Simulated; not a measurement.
# AlGaH (doublet): from Hartree-Fock to the top rungs at distance Al1–Ga2 = 2.671 Å, 6-31G

Aim: climb from Hartree-Fock through coupled cluster and multireference methods for AlGaH (doublet) at one geometry and basis, and see what each rung misses.

The runs use an electronic-structure code, Gaussian basis; 6-31G, core rule «outside noble gas», up to 19 orbitals frozen.

To be run: UHF; CCSD(T) on ROHF; CCSD(T) on UHF; BCCD(T) on ROHF; CISD; CCSDT(Q) on ROHF; CCSDT(Q) on UHF; CASSCF and MRCISD+Q, 3 electrons in 3 orbitals; CASSCF and NEVPT2, 3 electrons in 3 orbitals; CASSCF and MRCISD+Q, 7 electrons in 9 orbitals; CASSCF and NEVPT2, 7 electrons in 9 orbitals; Full CI.

15 further runs of the same task are left out: 14 that didn't finish, 1 set aside as unsound or not needed.

## (1) The system

The geometry derives from a PBE0/def2-TZVP stationary point (not a proven minimum). One bond is set to the value named and the two fragments are kept rigid. No spin-orbit coupling is included. The filled d shell of Ga may be among the frozen orbitals whatever the setting's name suggests; the logs give the count.

3 atoms, charge 0, spin multiplicity 2.

Atoms are counted from 1 here; the program's logs count them from 0.

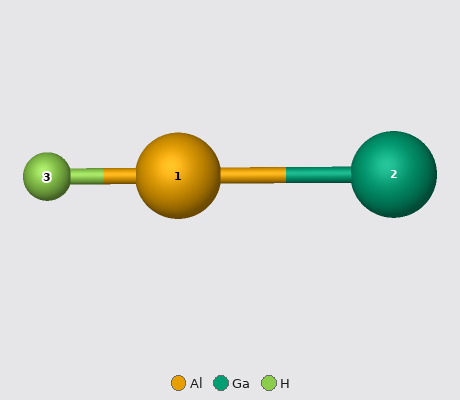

The geometry (aluminium amber, gallium teal, hydrogen green); atoms are numbered from 1 in the order of the file.

In the tables R marks a restricted open-shell determinant and U an unrestricted one; 'pair' is the active space of 3 electrons in 3 orbitals; 'valence' is the active space of 7 electrons in 9 orbitals; energies count from the table's Hartree-Fock row.

## (2) UHF

The input, in.yaml:

```yaml
crystal:
  periodic: [false, false, false]
  atoms:
    - {symbol: Al, position_ang: [0.000000, 0.000000, 0.349567]}
    - {symbol: Ga, position_ang: [0.000000, 0.000000, -2.320933]}
    - {symbol: H, position_ang: [0.000000, 0.000000, 1.971367]}
basis:
  gaussian: {orbitals: 6-31G}
magnetization: {spin_polarized: true, initial_magnetization: 1}
hamiltonian: {xc: hf}
output: {orbitals: {seedname: orbitals}}
```

Command:

```
dft run in.yaml --threads 1 --pin off --events-out ev --progress --plain --max-ram 2393MiB
```

The log of the run:

```text
Functional definition: HF
  name "HF"
  cite "Fock, Z. Phys. 61, 126 (1930) doi:10.1007/BF01340294"
  parent pbe
  exchange = exact_x
  correlation = 0
420 factors; integrals over basis functions are off by at most 2.1e-4 eV
mean field evaluation 1: about -58921.3380 eV, gradient 4.7e0 eV
mean field evaluation 2: about -58921.3505 eV, gradient 4.7e0 eV
mean field evaluation 4: about -58921.7967 eV, gradient 8.3e-1 eV
mean field evaluation 8: about -58921.8216 eV, gradient 1.7e-1 eV
mean field evaluation 16: about -58921.8273 eV, gradient 2.0e-5 eV
mean field evaluation 32: about -58921.8259 eV, gradient 4.2e-2 eV
mean field evaluation 64: about -58918.4626 eV, gradient 4.6e0 eV
mean field evaluation 96: about -58921.8216 eV, gradient 1.7e-1 eV
mean field -58921.82732231 eV, -2165.3372154460 hartree, gradient 3.5e-6 eV, S^2 0.761540; 1 other end points of the search recorded, 0 dependent functions left out
reference -58921.82732231 eV, -2165.3372154460 hartree; 23, 22 occupied and 21, 22 virtual orbitals, 420 factors
Total energy: -58921.82732231 eV, -2165.3372154460 hartree
```

Wall time 1.1 s (1 thread of Arm Neoverse V2, shared host).

From the report: ⟨S²⟩ of the determinant 0.762 (pure doublet: 0.75).

## (3) CCSD(T) on ROHF

in.yaml, as its differences from that of step 2:

```diff
@@ -8,4 +8,3 @@
   gaussian: {orbitals: 6-31G}
-magnetization: {spin_polarized: true, initial_magnetization: 1}
-hamiltonian: {xc: hf}
-output: {orbitals: {seedname: orbitals}}
+magnetization: {spin_polarized: false, initial_magnetization: 1}
+correlation: {method: ccsd_t, electrons: outside_noble_gas}
```

Same command.

The log of the run, cut to the lines that bear on the results:

```text
Functional definition: HF
  name "HF"
  cite "Fock, Z. Phys. 61, 126 (1930) doi:10.1007/BF01340294"
  parent pbe
[...]
420 factors; integrals over basis functions are off by at most 2.1e-4 eV
[...]
mean field -58921.80186857 eV, -2165.3362800382 hartree, gradient 6.1e-7 eV, S^2 0.750000; 7 other end points of the search recorded, 0 dependent functions left out
[...]
determinant -58921.80186857 eV, -2165.3362800382 hartree, with singles and doubles -58924.01528541 eV, -2165.4176216068 hartree
determinant -58919.64861191 eV, -2165.2571493156 hartree, with singles and doubles -58922.28981799 eV, -2165.3542118485 hartree
determinant -58919.48068554 eV, -2165.2509781351 hartree, with singles and doubles -58921.92558821 eV, -2165.3408266509 hartree
determinant -58919.07808390 eV, -2165.2361827978 hartree, with singles and doubles -58921.55282622 eV, -2165.3271279008 hartree
19 core orbitals not correlated: weight in the atoms' cores, before any rotation towards them, 0.999 or more for the frozen orbitals, at most 0.000 for the correlated occupied ones
reference -58921.80186857 eV, -2165.3362800382 hartree; 4, 3 occupied and 21, 22 virtual orbitals, 420 factors
second order -1.50917475 eV of doubles, -0.01043854 eV of singles
cycle   1  -2.20902539 eV  change   -5.7e-2 eV  update   1.6e-2
[...]
cycle  10  -2.21770345 eV  change   -4.5e-7 eV  update   4.7e-6
perturbative correction -0.05551058 eV, -0.0020399763 hartree
Total energy: -58924.07508260 eV, -2165.4198191130 hartree
```

Run time: 2.5 s. Hardware: 1 thread of Arm Neoverse V2, shared host.

From the report: correlation -2.2732 eV; T1 0.021; largest double amplitude 0.08.

## (4) CCSD(T) on UHF

in.yaml, as its differences from that of step 3:

```diff
@@ -8,3 +8,3 @@
   gaussian: {orbitals: 6-31G}
-magnetization: {spin_polarized: false, initial_magnetization: 1}
+magnetization: {spin_polarized: true, initial_magnetization: 1}
 correlation: {method: ccsd_t, electrons: outside_noble_gas}
```

Launched as before.

The log of the run, cut to the lines that bear on the results:

```text
Functional definition: HF
  name "HF"
  cite "Fock, Z. Phys. 61, 126 (1930) doi:10.1007/BF01340294"
  parent pbe
[...]
420 factors; integrals over basis functions are off by at most 2.1e-4 eV
[...]
mean field -58921.82732231 eV, -2165.3372154460 hartree, gradient 2.7e-6 eV, S^2 0.761540; 18 other end points of the search recorded, 0 dependent functions left out
determinant -58921.82732231 eV, -2165.3372154460 hartree, with singles and doubles -58924.02039110 eV, -2165.4178092375 hartree
determinant -58920.46959766 eV, -2165.2873199853 hartree, with singles and doubles -58922.72434591 eV, -2165.3701804552 hartree
determinant -58920.38733531 eV, -2165.2842968996 hartree, with singles and doubles -58922.74193470 eV, -2165.3708268313 hartree
determinant -58920.35439158 eV, -2165.2830862400 hartree, with singles and doubles -58922.66188823 eV, -2165.3678851778 hartree
[...]
determinant -58919.49767621 eV, -2165.2516025307 hartree, with singles and doubles -58921.93085310 eV, -2165.3410201322 hartree
determinant -58919.18122084 eV, -2165.2399730103 hartree, with singles and doubles -58921.56348243 eV, -2165.3275195093 hartree
determinant -58919.00959129 eV, -2165.2336657410 hartree, with singles and doubles -58920.96839781 eV, -2165.3056505528 hartree
19 core orbitals not correlated: weight in the atoms' cores, before any rotation towards them, 0.999 or more for the frozen orbitals, at most 0.000 for the correlated occupied ones
reference -58921.82732231 eV, -2165.3372154460 hartree; 4, 3 occupied and 21, 22 virtual orbitals, 420 factors
second order -1.49381184 eV of doubles, -0.00000000 eV of singles
cycle   1  -2.19265179 eV  change    4.2e-4 eV  update   1.0e-3
[...]
cycle   7  -2.19229052 eV  change   -7.2e-6 eV  update   5.3e-6
perturbative correction -0.05512419 eV, -0.0020257767 hartree
Total energy: -58924.07473703 eV, -2165.4198064133 hartree
```

It took 4 s on 1 thread of Arm Neoverse V2, shared host.

From the report: ⟨S²⟩ of the determinant 0.762 (pure doublet: 0.75); correlation -2.2474 eV; T1 0.024; largest double amplitude 0.08.

## (5) BCCD(T) on ROHF

in.yaml, as its differences from that of step 4:

```diff
@@ -8,3 +8,3 @@
   gaussian: {orbitals: 6-31G}
-magnetization: {spin_polarized: true, initial_magnetization: 1}
-correlation: {method: ccsd_t, electrons: outside_noble_gas}
+magnetization: {spin_polarized: false, initial_magnetization: 1}
+correlation: {method: bccd_t, electrons: outside_noble_gas}
```

Launched as before.

The log of the run, cut to the lines that bear on the results:

```text
Functional definition: HF
  name "HF"
  cite "Fock, Z. Phys. 61, 126 (1930) doi:10.1007/BF01340294"
  parent pbe
[...]
420 factors; integrals over basis functions are off by at most 2.1e-4 eV
[...]
mean field -58921.80186857 eV, -2165.3362800382 hartree, gradient 6.1e-7 eV, S^2 0.750000; 7 other end points of the search recorded, 0 dependent functions left out
[...]
determinant -58921.80186857 eV, -2165.3362800382 hartree, with singles and doubles -58924.01528541 eV, -2165.4176216068 hartree
determinant -58919.64861191 eV, -2165.2571493156 hartree, with singles and doubles -58922.28981799 eV, -2165.3542118485 hartree
determinant -58919.48068554 eV, -2165.2509781351 hartree, with singles and doubles -58921.92558821 eV, -2165.3408266509 hartree
determinant -58919.07808390 eV, -2165.2361827978 hartree, with singles and doubles -58921.55282622 eV, -2165.3271279008 hartree
19 core orbitals not correlated: weight in the atoms' cores, before any rotation towards them, 0.999 or more for the frozen orbitals, at most 0.000 for the correlated occupied ones
reference -58921.80186857 eV, -2165.3362800382 hartree; 4, 3 occupied and 21, 22 virtual orbitals, 420 factors
second order -1.50917475 eV of doubles, -0.01043854 eV of singles
cycle   1  -2.21088466 eV  change   -5.9e-2 eV  update   1.6e-2
[...]
cycle  10  -2.21755319 eV  change   -4.5e-7 eV  update   8.4e-6
perturbative correction -0.05610635 eV, -0.0020618702 hartree
Total energy: -58924.07552811 eV, -2165.4198354850 hartree
```

Run time: 2.5 s. Hardware: 1 thread of Arm Neoverse V2, shared host.

From the report: correlation -2.2737 eV; largest double amplitude 0.08.

## (6) CISD

in.yaml, as its differences from that of step 5:

```diff
@@ -9,2 +9,2 @@
 magnetization: {spin_polarized: false, initial_magnetization: 1}
-correlation: {method: bccd_t, electrons: outside_noble_gas}
+correlation: {active_space: {ras: {orbitals: [3, 1, 21], electrons: 7, max_holes: 2, max_particles: 2}, fixed_orbitals: true}}
```

The command is unchanged.

The log of the run:

```text
Functional definition: HF
  name "HF"
  cite "Fock, Z. Phys. 61, 126 (1930) doi:10.1007/BF01340294"
  parent pbe
  exchange = exact_x
  correlation = 0
420 factors; integrals over basis functions are off by at most 2.1e-4 eV
mean field evaluation 1: about -58921.3378 eV, gradient 6.4e0 eV
mean field evaluation 2: about -58921.3497 eV, gradient 6.5e0 eV
mean field evaluation 4: about -58921.7758 eV, gradient 1.3e0 eV
mean field evaluation 8: about -58921.7995 eV, gradient 1.9e-1 eV
mean field evaluation 16: about -58921.6354 eV, gradient 2.8e0 eV
mean field evaluation 32: about -58921.8014 eV, gradient 1.2e-1 eV
mean field -58921.80186857 eV, -2165.3362800382 hartree, gradient 6.1e-7 eV, S^2 0.750000; 4 other end points of the search recorded, 0 dependent functions left out
reference -58921.80186857 eV, -2165.3362800382 hartree; 23, 22 occupied and 21, 22 virtual orbitals, 420 factors
state -58923.90532000 eV, -2165.4135804523 hartree
Total energy: -58923.90532000 eV, -2165.4135804523 hartree
```

Wall time 1.1 s (1 thread of Arm Neoverse V2, shared host).

From the report: 3,614 determinants.

## (7) CCSDT(Q) on ROHF

in.yaml, as its differences from that of step 6:

```diff
@@ -9,2 +9,2 @@
 magnetization: {spin_polarized: false, initial_magnetization: 1}
-correlation: {active_space: {ras: {orbitals: [3, 1, 21], electrons: 7, max_holes: 2, max_particles: 2}, fixed_orbitals: true}}
+correlation: {method: ccsdt_q, electrons: outside_noble_gas}
```

The command is unchanged.

The log of the run, cut to the lines that bear on the results:

```text
Functional definition: HF
  name "HF"
  cite "Fock, Z. Phys. 61, 126 (1930) doi:10.1007/BF01340294"
  parent pbe
[...]
720 factors; integrals over basis functions are off by at most 8.6e-8 eV
[...]
mean field -58921.80195278 eV, -2165.3362831330 hartree, gradient 1.1e-6 eV, S^2 0.750000; 7 other end points of the search recorded, 0 dependent functions left out
[...]
determinant -58921.80195278 eV, -2165.3362831330 hartree, with singles and doubles -58924.01541790 eV, -2165.4176264757 hartree
determinant -58919.64868886 eV, -2165.2571521434 hartree, with singles and doubles -58922.28994413 eV, -2165.3542164843 hartree
determinant -58919.48068817 eV, -2165.2509782317 hartree, with singles and doubles -58921.92567031 eV, -2165.3408296681 hartree
determinant -58919.07811781 eV, -2165.2361840439 hartree, with singles and doubles -58921.55334693 eV, -2165.3271470363 hartree
19 core orbitals not correlated: weight in the atoms' cores, before any rotation towards them, 0.999 or more for the frozen orbitals, at most 0.000 for the correlated occupied ones
reference -58921.80195278 eV, -2165.3362831330 hartree; 4, 3 occupied and 21, 22 virtual orbitals, 720 factors
second order -1.50922848 eV of doubles, -0.01043759 eV of singles
cycle   1  -1.95394146 eV  change   -4.3e-1 eV  update   8.2e-2
[...]
cycle  17  -2.29855874 eV  change    1.7e-7 eV  update   4.9e-7
perturbative correction -0.00344827 eV, -0.0001267215 hartree
Total energy: -58924.10395979 eV, -2165.4208803300 hartree
```

Run time: 5.5 s. Hardware: 1 thread of Arm Neoverse V2, shared host.

From the report: correlation -2.3020 eV; T1 0.024; largest double amplitude 0.09.

## (8) CCSDT(Q) on UHF

in.yaml, as its differences from that of step 7:

```diff
@@ -8,3 +8,3 @@
   gaussian: {orbitals: 6-31G}
-magnetization: {spin_polarized: false, initial_magnetization: 1}
+magnetization: {spin_polarized: true, initial_magnetization: 1}
 correlation: {method: ccsdt_q, electrons: outside_noble_gas}
```

Launched as before.

The log of the run, cut to the lines that bear on the results:

```text
Functional definition: HF
  name "HF"
  cite "Fock, Z. Phys. 61, 126 (1930) doi:10.1007/BF01340294"
  parent pbe
[...]
720 factors; integrals over basis functions are off by at most 8.6e-8 eV
[...]
mean field -58921.82740505 eV, -2165.3372184865 hartree, gradient 3.3e-6 eV, S^2 0.761539; 17 other end points of the search recorded, 0 dependent functions left out
determinant -58921.82740505 eV, -2165.3372184865 hartree, with singles and doubles -58924.02051745 eV, -2165.4178138805 hartree
determinant -58920.46971785 eV, -2165.2873244022 hartree, with singles and doubles -58922.72455645 eV, -2165.3701881923 hartree
determinant -58920.38747831 eV, -2165.2843021550 hartree, with singles and doubles -58922.74212353 eV, -2165.3708337708 hartree
determinant -58920.35455050 eV, -2165.2830920803 hartree, with singles and doubles -58922.66210535 eV, -2165.3678931567 hartree
[...]
determinant -58919.49768060 eV, -2165.2516026923 hartree, with singles and doubles -58921.93092847 eV, -2165.3410229022 hartree
determinant -58919.18125461 eV, -2165.2399742513 hartree, with singles and doubles -58921.56502785 eV, -2165.3275763022 hartree
determinant -58919.00972899 eV, -2165.2336708011 hartree, with singles and doubles -58920.96877207 eV, -2165.3056643065 hartree
19 core orbitals not correlated: weight in the atoms' cores, before any rotation towards them, 0.999 or more for the frozen orbitals, at most 0.000 for the correlated occupied ones
reference -58921.82740505 eV, -2165.3372184865 hartree; 4, 3 occupied and 21, 22 virtual orbitals, 720 factors
second order -1.49386598 eV of doubles, -0.00000000 eV of singles
cycle   1  -1.92216690 eV  change   -4.3e-1 eV  update   8.2e-2
[...]
cycle  17  -2.27318213 eV  change    1.4e-7 eV  update   5.6e-7
perturbative correction -0.00344862 eV, -0.0001267343 hartree
Total energy: -58924.10403580 eV, -2165.4208831233 hartree
```

Run time: 8 s. Hardware: 1 thread of Arm Neoverse V2, shared host.

From the report: ⟨S²⟩ of the determinant 0.762 (pure doublet: 0.75); correlation -2.2766 eV; T1 0.027; largest double amplitude 0.09.

## (9) CASSCF and MRCISD+Q, 3 electrons in 3 orbitals

in.yaml, as its differences from that of step 8:

```diff
@@ -8,3 +8,3 @@
   gaussian: {orbitals: 6-31G}
-magnetization: {spin_polarized: true, initial_magnetization: 1}
-correlation: {method: ccsdt_q, electrons: outside_noble_gas}
+magnetization: {spin_polarized: false, initial_magnetization: 1}
+correlation: {method: fic_mrcisd_q, electrons: outside_noble_gas, active_space: {window: {electrons: 3, orbitals: 3}}}
```

The command is unchanged.

The log of the run, cut to the lines that bear on the results:

```text
Functional definition: HF
  name "HF"
  cite "Fock, Z. Phys. 61, 126 (1930) doi:10.1007/BF01340294"
  parent pbe
[...]
420 factors; integrals over basis functions are off by at most 2.1e-4 eV
[...]
mean field -58921.80186857 eV, -2165.3362800382 hartree, gradient 6.1e-7 eV, S^2 0.750000; 4 other end points of the search recorded, 0 dependent functions left out
reference -58921.80186857 eV, -2165.3362800382 hartree; 23, 22 occupied and 21, 22 virtual orbitals, 420 factors
state -58922.23390582 eV, -2165.3521571142 hartree
contracted CI cycle   1: correlation 0.00000000 eV, 0.0000000000 hartree, residual 6.55e0 eV
contracted CI cycle   2: correlation -1.60314244 eV, -0.0589143981 hartree, residual 1.83e0 eV
contracted CI cycle   3: correlation -1.70352645 eV, -0.0626034423 hartree, residual 7.18e-1 eV
contracted CI cycle   4: correlation -1.72115909 eV, -0.0632514299 hartree, residual 3.77e-1 eV
[...]
contracted CI cycle   7: correlation -1.94133644 eV, -0.0713427985 hartree, residual 1.89e-2 eV
contracted CI cycle   8: correlation -1.94134992 eV, -0.0713432937 hartree, residual 8.62e-3 eV
contracted CI cycle   9: correlation -1.94135283 eV, -0.0713434005 hartree, residual 4.21e-3 eV
contracted CI cycle  10: correlation -1.94135352 eV, -0.0713434261 hartree, residual 1.97e-3 eV
contracted CI cycle  11: correlation -1.94135367 eV, -0.0713434316 hartree, residual 8.76e-4 eV
state -58922.00109331 eV, -2165.3436014124 hartree; corrected -58924.13018515 eV, -2165.4218440944 hartree
state -58922.00109331 eV, -2165.3436014124 hartree; corrected -58924.13018515 eV, -2165.4218440944 hartree
the orbitals are reached from a further start. From the first start the search ends at -58922.23390132 eV, -2165.3521569491 hartree
WARN: the results are in doubt because another end's mean lies 0.233 eV lower, and its corrected mean 0.002 eV higher
Total energy: -58924.13018515 eV, -2165.4218440944 hartree
In doubt: another end's mean lies 0.233 eV lower, and its corrected mean 0.002 eV higher
```

It took 3.4 s on 1 thread of Arm Neoverse V2, shared host.

From the report: 2 determinants; active occupations 1.97, 1.00, 0.03. Mind the lines of doubt at the end of the log.

## (10) CASSCF and NEVPT2, 3 electrons in 3 orbitals

in.yaml, as its differences from that of step 9:

```diff
@@ -9,2 +9,2 @@
 magnetization: {spin_polarized: false, initial_magnetization: 1}
-correlation: {method: fic_mrcisd_q, electrons: outside_noble_gas, active_space: {window: {electrons: 3, orbitals: 3}}}
+correlation: {method: sc_nevpt2, electrons: outside_noble_gas, active_space: {window: {electrons: 3, orbitals: 3}}}
```

Same command.

The log of the run, cut to the lines that bear on the results:

```text
Functional definition: HF
  name "HF"
  cite "Fock, Z. Phys. 61, 126 (1930) doi:10.1007/BF01340294"
  parent pbe
[...]
420 factors; integrals over basis functions are off by at most 2.1e-4 eV
[...]
mean field -58921.80186857 eV, -2165.3362800382 hartree, gradient 6.1e-7 eV, S^2 0.750000; 4 other end points of the search recorded, 0 dependent functions left out
reference -58921.80186857 eV, -2165.3362800382 hartree; 23, 22 occupied and 21, 22 virtual orbitals, 420 factors
state -58922.23390582 eV, -2165.3521571142 hartree
state -58922.23390582 eV, -2165.3521571142 hartree; corrected -58923.37218427 eV, -2165.3939880758 hartree
state -58922.23390547 eV, -2165.3521571013 hartree
state -58922.23390547 eV, -2165.3521571013 hartree; corrected -58923.37218390 eV, -2165.3939880622 hartree
state -58922.23390582 eV, -2165.3521571142 hartree; corrected -58923.37218427 eV, -2165.3939880758 hartree
state -58922.00109331 eV, -2165.3436014124 hartree
state -58922.00109331 eV, -2165.3436014124 hartree; corrected -58923.29695647 eV, -2165.3912235049 hartree
state -58922.23390582 eV, -2165.3521571142 hartree; corrected -58923.37218427 eV, -2165.3939880758 hartree
[...]
Total energy: -58923.37218427 eV, -2165.3939880758 hartree
```

It took 3.1 s on 1 thread of Arm Neoverse V2, shared host.

From the report: 5 determinants; active occupations 1.97, 1.00, 0.03.

## (11) CASSCF and MRCISD+Q, 7 electrons in 9 orbitals

in.yaml, as its differences from that of step 10:

```diff
@@ -9,2 +9,2 @@
 magnetization: {spin_polarized: false, initial_magnetization: 1}
-correlation: {method: sc_nevpt2, electrons: outside_noble_gas, active_space: {window: {electrons: 3, orbitals: 3}}}
+correlation: {method: fic_mrcisd_q, electrons: outside_noble_gas, active_space: {window: {electrons: 7, orbitals: 9}, shells: [{species: Al, l: s, shell: 3}, {species: Al, l: p, shell: 3}, {species: Ga, l: s, shell: 4}, {species: Ga, l: p, shell: 4}, {species: H, l: s, shell: 1}]}}
```

Same command.

The log of the run, cut to the lines that bear on the results:

```text
Functional definition: HF
  name "HF"
  cite "Fock, Z. Phys. 61, 126 (1930) doi:10.1007/BF01340294"
  parent pbe
[...]
720 factors; integrals over basis functions are off by at most 8.6e-8 eV
[...]
mean field -58921.80195278 eV, -2165.3362831330 hartree, gradient 1.1e-6 eV, S^2 0.750000; 4 other end points of the search recorded, 0 dependent functions left out
reference -58921.80195278 eV, -2165.3362831330 hartree; 23, 22 occupied and 21, 22 virtual orbitals, 720 factors
state -58923.55064677 eV, -2165.4005464516 hartree
contracted CI cycle   1: correlation 0.00000000 eV, 0.0000000000 hartree, residual 4.43e0 eV
contracted CI cycle   2: correlation -0.50942083 eV, -0.0187208703 hartree, residual 1.08e0 eV
contracted CI cycle   3: correlation -0.53778026 eV, -0.0197630601 hartree, residual 2.79e-1 eV
contracted CI cycle   4: correlation -0.53950946 eV, -0.0198266071 hartree, residual 8.71e-2 eV
contracted CI cycle   5: correlation -0.53966266 eV, -0.0198322368 hartree, residual 2.30e-2 eV
contracted CI cycle   6: correlation -0.53967459 eV, -0.0198326753 hartree, residual 6.59e-3 eV
contracted CI cycle   7: correlation -0.53967553 eV, -0.0198327100 hartree, residual 1.91e-3 eV
contracted CI cycle   8: correlation -0.53967560 eV, -0.0198327126 hartree, residual 5.49e-4 eV
state -58923.55064677 eV, -2165.4005464516 hartree; corrected -58924.10194717 eV, -2165.4208063675 hartree
Total energy: -58924.10194717 eV, -2165.4208063675 hartree
Checks for a lower state left out: starts, orbital_swaps
```

Wall time 5.5 s (1 thread of Arm Neoverse V2, shared host); peak memory 0.33 GiB.

From the report: 2,652 determinants; active occupations 1.96, 1.95, 1.90, 0.98, 0.06, 0.05, 0.05, 0.03, 0.02.

[end of part 1 of 2]
